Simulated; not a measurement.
# TiO2 (Pbcn): V_O, q = 0, part 2 of 2

One charge state (0) of a vacancy in TiO2 (Pbcn), run in a cell of 96 host atoms with 1 O taken out.

Plane-wave PAW DFT, r2SCAN; relaxation and single points of a defect supercell.

So far: The structure; Geometry, r2SCAN.

### Step 2. Geometry, r2SCAN (continued)

Level of this step: plane-wave PAW DFT, r2SCAN; relaxation of all atoms of a defect supercell; PAW set soft_1.

Step by step:

```
step  energy less that of the first step (eV)  largest force component (eV/Å)
   1                                   0.0000                          1.5848
   2                                  -1.4510                          0.7753
   3                                  -1.9361                          0.3609
   4                                  -1.9939                          0.2371
   5                                  -2.0134                          0.1318
   6                                  -2.0206                          0.0995
   7                                  -2.0253                          0.1566
   8                                  -2.0319                          0.1149
   9                                  -2.0242                          0.2785
  10                                  -2.0402                          0.1211
  11                                  -2.0432                          0.1740
  12                                  -2.0505                          0.1113
  13                                  -1.9979                          0.5655
  14                                  -2.0622                          0.0671
  15                                  -2.0592                          0.1262
  16                                  -2.0659                          0.0453
  17                                  -2.0389                          0.1894
  18                                  -2.0663                          0.0379
  19                                  -2.0629                          0.1281
  20                                  -2.0669                          0.0142
```

Relaxation steps 9, 13, 15, 17, 19 were tried and not accepted.

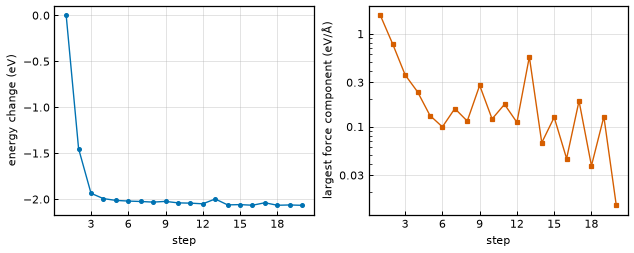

Energy and largest force along the relaxation.

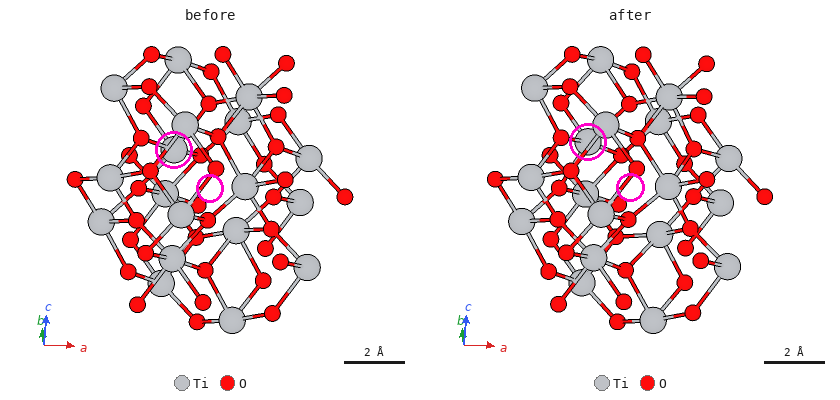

Before and after: the atoms that start within 5 Å of the centre. Ti39, which moves most, is ringed if it is among them. A ring with no atom in it marks the empty centre.

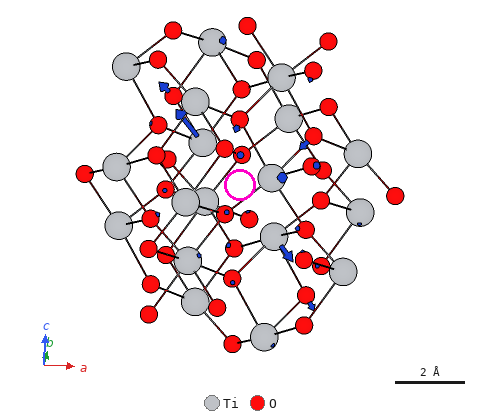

Displacements in the relaxation from the typed sites near the centre, exaggerated, the mean shift taken out; the longest in the cell stands for 0.40 Å. A ring marks the centre wherever it is empty.

The atoms that moved most (Å, from the sites as typed, ahead of the random displacement, the mean shift of all atoms taken out):

```
atom      dx      dy      dz  length
Ti39  -0.224   0.297   0.138   0.397
Ti75   0.119   0.007  -0.151   0.193
 O44  -0.103   0.084   0.058   0.145
Ti38  -0.107   0.081  -0.051   0.144
Ti61   0.090  -0.098   0.043   0.140
 O93  -0.081  -0.015  -0.086   0.119
 O81   0.050  -0.033  -0.076   0.097
Ti74   0.058   0.043  -0.050   0.088
```

The largest force component ends at 0.0142 eV/Å, within the tolerance of 0.02 eV/Å. The energy fell by 2.07 eV, counted from the randomly displaced start.

The atoms nearest to the centre after the run:

```
atom  distance (Å)
Ti75         2.138
Ti61         2.243
Ti39         2.256
 O53         2.542
 O93         2.549
 O41         2.696
 O19         2.712
 O17         2.736
  O7         2.781
 O36         2.791
```

### Step 3. Single point

The relaxed structure is kept and the sampling changed to a 2×2×2 shifted mesh. This run also reports how far each state near the gap is spread, and the spin density at the nuclei.

The sampling is now a 2×2×2 shifted mesh.

Input file q0_M2.point/input.yaml:

```yaml
crystal:
  checkpoint: "../q0_M2.relax.run"
  host: checkpoint
basis:
  ecutwfc: 500
  xc_grid: 2
hamiltonian:
  xc: r2scan
  pseudopotentials: { kind: paw, paw: { folder: soft_1 } }
kpoints:
  mp_grid: { grid: [2, 2, 2], shift: [0.5, 0.5, 0.5] }
magnetization:
  spin_polarized: true
  initial_magnetization: 2
  spin_locking: { lock_magnetization: hard }
scf:
  occupations: { method: fermi_dirac, width: 0.01 }
  max_iter: 100
output:
  forces: true
  eigenvalues: true
  charged_corrections:
    epsilon: [8.12, 6.56, 7.66]
    static_epsilon: [96.87, 32.6, 88.33]
    defect_position: [0.385565, 0.559081, 0.540417]
  eigenstates: { localisation: true }
  populations: true
  efg: {}
  band_densities: [{ bands: [v1, v1] }, { bands: [c1, c1] }]
  write_density: true
  write_potential: true
  volumetric_format: npy
checkpoint:
  read: "../q0_M2.relax.run"
  write: "../q0_M2.point.run"
  compress: false
  write_wavefunctions: false
  write_every: 100000
```

The run is started by

```sh
$ dft run input.yaml --threads 8 --pin off --max-ram 15073MiB --backend cpu --events-out ev --progress --plain --runs-dir out
```

Numbers of over 12 decimals in the logs are rounded to 6 here.

Log:

```text
[...]
crystal.checkpoint: the structure is that of <dir>, a `relax` run, at its step 20: its result, under r2scan at a charge of 0 e; 95 atoms read, 0 with a starting moment; crystal.structure_sha256 for this input is
[...]
Crystal: 95 atoms, lattice volume = 981.528 Å³
Basis set: ecut = 500 eV, 24899 PW (Γ), exchange–correlation on 144×162×144 points (8 copies of the dense FFT grid, shifted against one another)
Bands: 477, of which v1, the nominal top of the filled ones, is band 381 counted from 1 (380 counted from 0)
Symmetry: 1 space group operations
[...]
k-points: 4 of 8 (time reversal used)
[...]
Stability of the state it starts from, as read at its close in the collinear treatment: not read, because the mixer in use, unlike msr1, does not test its closes by its own steps (another_mixer); its run was given moments
Starting moments: Σ|m| = 2 μB on 95 of 95 sites; this step starts from the density that it was given
[...]
SCF iter  11: F=-116110.147461 eV  HF=-116110.147461 eV  |F-HF|=6.00e-9  |Δ(HF+E_count)|=   2.34e-8  Δρ=8.71e-7 (↑8.71e-7 ↓8.02e-7)  dr2=1.93e-8  dr2_τ=4.03e-10  dr2_m=1.80e-10  M=2.000 μB ∫|m|=2.395 μB  ethr=7.29e-12  ⟨swp⟩=6.5  Hψ=17356  notcnv=0
SCF 1 converged in 11 iterations: F = -116110.147461 eV  dr2 = 1.93e-8
[...]
this state was not tested for a lower state beside it, because the mixer in use, unlike msr1, does not test its closes by its own steps (another_mixer; see scf.mixing.algorithm and scf.lower_state_search)
SCF converged after 11 iterations
Magnetization: 2.0000 μB (382.0000 up, 380.0000 down)
Absolute magnetization: 2.3947 μB (∫|ρ↑−ρ↓|, with the PAW one-centre terms)
[...]
Per-site moments (μB) at R_I (Å): [(0.024197, 0.768146), (0.010335, 0.764003), (0.00477805, 0.770048), [... 92 left out ...]
Free energy (F): -116110.147461 eV
[...]
Internal energy: -116110.147459 eV  (E = F + TS)
E sigma→0 (E₀):  -116110.147460 eV
Entropy (-TS):   -0.000001 eV (-0.000 meV/atom)
Fermi energy:    11.533148 (↑ 11.533949, ↓ 10.026221) eV
[...]
--- Forces (eV/Å), atoms counted from 1 ---
  atom   1  Ti     0.00679044    -0.01760437    -0.01209757
  atom   2  Ti     0.00621647    -0.00822460     0.00904845
  [... 4 atoms left out ...]
  atom   7  O      0.00353424     0.00012881     0.00306909
  [... 9 atoms left out ...]
  atom  17  O     -0.00629848     0.00335148    -0.00082120
  [... 1 atom left out ...]
  atom  19  O      0.00392400     0.01367116     0.00591594
  [... 16 atoms left out ...]
  atom  36  O     -0.01865790    -0.00675134    -0.02239862
  [... 2 atoms left out ...]
  atom  39  Ti     0.00148835    -0.02576878     0.00333434
  [... 1 atom left out ...]
  atom  41  O     -0.00824088     0.01840346    -0.01373670
  [... 11 atoms left out ...]
  atom  53  O      0.00551575    -0.00309550     0.01595231
  [... 7 atoms left out ...]
  atom  61  Ti     0.03689478    -0.00882303    -0.00525358
  [... 13 atoms left out ...]
  atom  75  Ti    -0.03186845     0.02683544     0.02049811
  [... 17 atoms left out ...]
  atom  93  O     -0.01304626    -0.01676306    -0.00407987
  [... 2 atoms left out ...]
  max |Σ_I F_I| component: 4.52e-3 eV/Å
--- PAW observables at the nuclei: V_zz in 10²¹ V/m², potentials from the cell's mean, atoms counted from 1 ---
  [... 12 lines on atoms farther from the defect left out ...]
  atom   7  O  V_zz =    -3.404214   η = 0.2506   by run symmetry: allowed
            electrostatic potential = -624.995953 V   contact ρ = 2156.133786 e/Å³   contact ρ_s (e/Å³): all electrons +0.009297, valence +0.014632
  [... 18 lines on atoms farther from the defect left out ...]
  atom  17  O  V_zz =    -2.916149   η = 0.7209   by run symmetry: allowed
[...]
atom  19  O  V_zz =    -2.543384   η = 0.5345   by run symmetry: allowed
[...]
atom  36  O  V_zz =    -2.054904   η = 0.9671   by run symmetry: allowed
[...]
atom  39  Ti V_zz =    +7.891174   η = 0.4832   by run symmetry: allowed
[...]
atom  41  O  V_zz =    -2.052551   η = 0.8516   by run symmetry: allowed
[...]
atom  53  O  V_zz =    -3.942449   η = 0.5836   by run symmetry: allowed
[...]
atom  61  Ti V_zz =    +5.625993   η = 0.1469   by run symmetry: allowed
[...]
atom  75  Ti V_zz =    +5.691516   η = 0.1651   by run symmetry: allowed
[...]
atom  93  O  V_zz =    -2.538023   η = 0.6492   by run symmetry: allowed
[...]
--- Band table (eV; the first three rows and the last of 8) ---
[...]
[... further k-points left out ...]
--- Löwdin populations: 95 sites ---
  site symbol       q [e]    m [muB]
     0     Ti     10.5314     0.0436
     1     Ti     10.5081     0.0162
  [... 4 atoms left out ...]
     6      O      6.7131    -0.0007
  [... 9 atoms left out ...]
    16      O      6.7198    -0.0028
  [... 1 atom left out ...]
    18      O      6.7163    -0.0034
  [... 16 atoms left out ...]
    35      O      6.7174    -0.0146
  [... 2 atoms left out ...]
    38     Ti     10.6233     0.3649
  [... 1 atom left out ...]
    40      O      6.7347    -0.0041
  [... 11 atoms left out ...]
    52      O      6.7298    -0.0054
  [... 7 atoms left out ...]
    60     Ti     10.5690     0.1420
  [... 13 atoms left out ...]
    74     Ti     10.6385     0.4570
  [... 17 atoms left out ...]
    92      O      6.7292     0.0044
  [... 2 atoms left out ...]
  spilling = 0.003261 (of n_electrons = 762.000000)
--- Band densities, each state counted as filled ---
  window                                       electrons  max residual (eV)  cut levels
  bands: [v1, v1]                    1.000000 + 1.000000             2.5e-4           0
  bands: [c1, c1]                    1.000000 + 1.000000             1.7e-4           0
```

The job ended after 6.1 min (8 threads of Arm Neoverse V2, shared host; peak memory 9.5 GiB; 47 min of CPU time).

Under r2SCAN at a 2×2×2 shifted mesh the largest force component on this structure is 0.06 eV/Å.

States next to the filling edge at the first k-point, on the run's own zero (eigenstates.tsv). The participation number counts the atoms that a state is spread over, of 95; bands count from 0.

```
spin  band  energy (eV)  occupation  participation  largest share on  share
down   374        8.234        1.00           47.2               O82   0.06
down   375        8.262        1.00           47.0               O42   0.04
down   376        8.277        1.00           43.1               O95   0.06
down   377        8.290        1.00           38.6               O71   0.06
down   378        8.306        1.00           38.2               O23   0.06
down   379        8.376        1.00           59.2               O68   0.03
down   380       11.673        0.00           30.8              Ti49   0.06
down   381       11.700        0.00           33.6               Ti4   0.06
down   382       11.726        0.00           36.9              Ti25   0.07
down   383       11.747        0.00           32.4              Ti85   0.07
down   384       11.759        0.00           37.1              Ti86   0.07
  up   376        8.279        1.00           42.0               O95   0.07
  up   377        8.290        1.00           39.7               O71   0.06
  up   378        8.308        1.00           37.3               O23   0.06
  up   379        8.379        1.00           59.3               O68   0.03
  up   380       11.220        1.00            7.6              Ti75   0.33
  up   381       11.393        1.00            8.7              Ti37   0.24
  up   382       11.669        0.00           38.7              Ti14   0.05
  up   383       11.684        0.00           32.3              Ti15   0.06
  up   384       11.694        0.00           35.5              Ti25   0.06
  up   385       11.719        0.00           37.5              Ti50   0.06
  up   386       11.725        0.00           38.9              Ti28   0.05
```

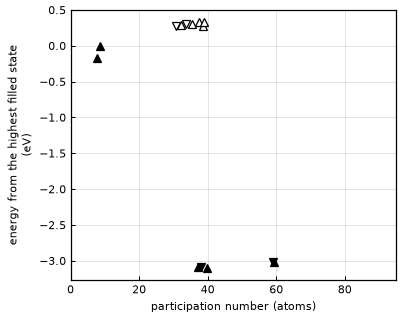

States next to the filling edge at the first k-point: energy against spread. Filled marks are occupied, open marks empty; triangles up and down are the spins.

Under r2SCAN at the first k-point of a 2×2×2 shifted mesh, the highest filled state is spin up, spread over 9 of 95 atoms, and the lowest empty one, 0.28 eV above it, is spin up, spread over 39 of 95 atoms.

Valence electrons by atom (Löwdin), nearest atoms first, with the excess over far atoms of the same element, which can also hold differences between inequivalent host sites (the log counts sites from 0):

```
atom  distance from the centre (Å)  electrons  excess
Ti75                          2.14     10.638   0.126
Ti61                          2.24     10.569   0.057
Ti39                          2.26     10.623   0.111
 O53                          2.54      6.730   0.020
 O93                          2.55      6.729   0.020
 O41                          2.70      6.735   0.025
 O19                          2.71      6.716   0.007
 O17                          2.74      6.720   0.010
```

The largest moments in the atoms' spheres: Ti75 0.25, Ti37 0.24, Ti39 0.21, Ti61 0.07, Ti87 0.06, Ti73 0.05 μB.

Contact couplings A = (2/3) μ0 ge μB gN μN ρs / (2S h), for each element's most abundant magnetic isotope:

```
atom  isotope  distance from the centre (Å)  contact spin density (e/Å³)  A (MHz)
Ti37     47Ti                          4.63                       -0.358      6.7
 O67      17O                          4.02                        0.109     -4.9
Ti75     47Ti                          2.14                        0.244     -4.6
 O93      17O                          2.55                       0.0708     -3.2
Ti39     47Ti                          2.26                       -0.119      2.2
 O45      17O                          2.83                      -0.0457      2.1
  O6      17O                          2.86                       0.0339     -1.5
Ti73     47Ti                          5.71                      -0.0759      1.4
 O36      17O                          2.79                      -0.0311      1.4
Ti28     47Ti                          3.87                      -0.0730      1.4
```

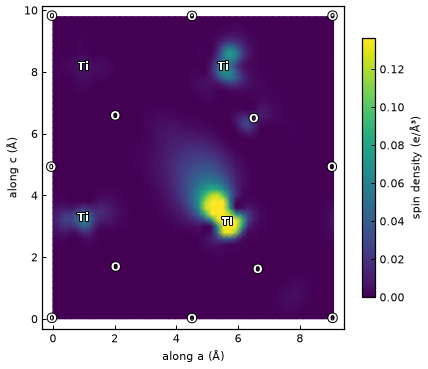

Spin density in the ac plane at fractional y = 0.559, through the centre, with atoms of Ti and O within 0.45 Å of it.

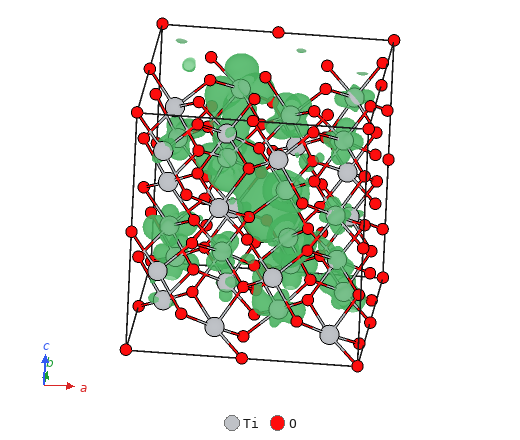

Surface of spin density = 0.0092 e/Å³, which holds about 70 % of the integral of its size. Bonds to atoms that aren't drawn are left out.

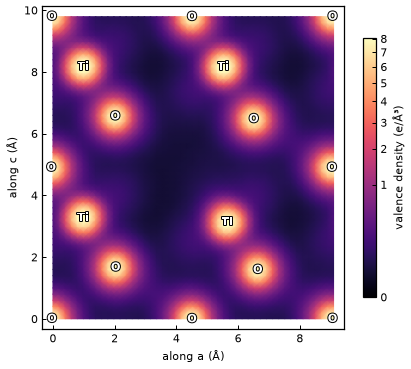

Valence density in the ac plane at fractional y = 0.559, through the centre, with atoms of Ti and O within 0.45 Å of it. It is the smooth field of the valence electrons, not physical close to the nuclei. The colour scale is stretched toward low values.

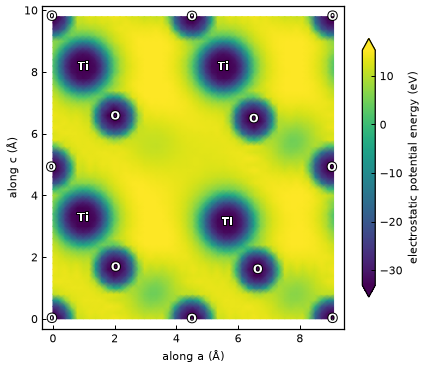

Electrostatic potential energy in the ac plane at fractional y = 0.559, through the centre, with atoms of Ti and O within 0.45 Å of it. With pseudopotentials it is smooth inside the atoms' cores, unlike the true potential.

From the caveats of place-levels on the r2SCAN run of this state at a 2×2×2 shifted mesh, each cut to its opening words:

- charge 0 (2 μB): its moments differ from the host's by 2.1 Bohr magnetons in all (their sizes sum to 2.1), and by over 0.25 at 3 of the sites, 1 far from the defect: check that [...]
- charge 0 (2 μB): its displacements don't fall off away from the defect: farther atoms stand 0.02 Å off the host's places
- charge 0 (2 μB): flagged: stability check not made

### Step 4. What came out

| Item | Value |
| --- | --- |
| charge | 0 |
| total moment | 2.00 μB, locked in the input |
| energy gained in the first finished relaxation of this state as set up | 2.07 eV, from the randomly displaced start |
| largest displacement from the ideal sites | 0.40 Å |
| atoms nearest to the centre | Ti 2.14, Ti 2.24, Ti 2.26, O 2.54, O 2.55, O 2.70, O 2.71, O 2.74 Å |
| highest filled state at the first k-point | spin up, spread over 9 of 95 atoms |
| lowest empty state at the first k-point | 0.28 eV above it, spin up, spread over 39 of 95 atoms |
| largest contact hyperfine coupling | 6.7 MHz (47Ti, Ti37) |

In words: At charge 0 the cell relaxes by 2.07 eV from its start (a figure that depends in part on that start) in its first finished relaxation; after the last one (r2SCAN) atoms stand up to 0.40 Å from the ideal sites; at the first k-point the highest filled state is spread over 9 of 95 atoms and the lowest empty one lies 0.28 eV above it. place-levels (r2SCAN) holds charge 0 at 2 μB (lowest) and 0 μB (0.09 eV over the lowest), and puts (+1/0) at 3.03 eV and (0/−1) at 3.14 eV above the valence top, with a gap of 3.05 eV. The energy fell by 2.067 eV from the randomly displaced start; against the sites as typed, Ti39 ends farthest off, by 0.40 Å, once the mean shift is taken out. What this leaves open: r2SCAN makes the gap too small and tends to spread out bound carriers.

[Logs are printed without paths, hosts, clocks, repeated set-up lines and the standing remarks that a program may print on its own settings, such as how far it seeks lower states.]

[Hosts, paths, dates, database ids (printed as entryN), source tags and the programs' standing remarks are cut or masked in the printed files.]

[A defect's name tells the site on which it was built; relaxed atoms can leave that site.]

[For some hosts the program warned that the k-mesh of the response run may be too coarse for force constants and the static dielectric constant; such warnings are not shown here.]
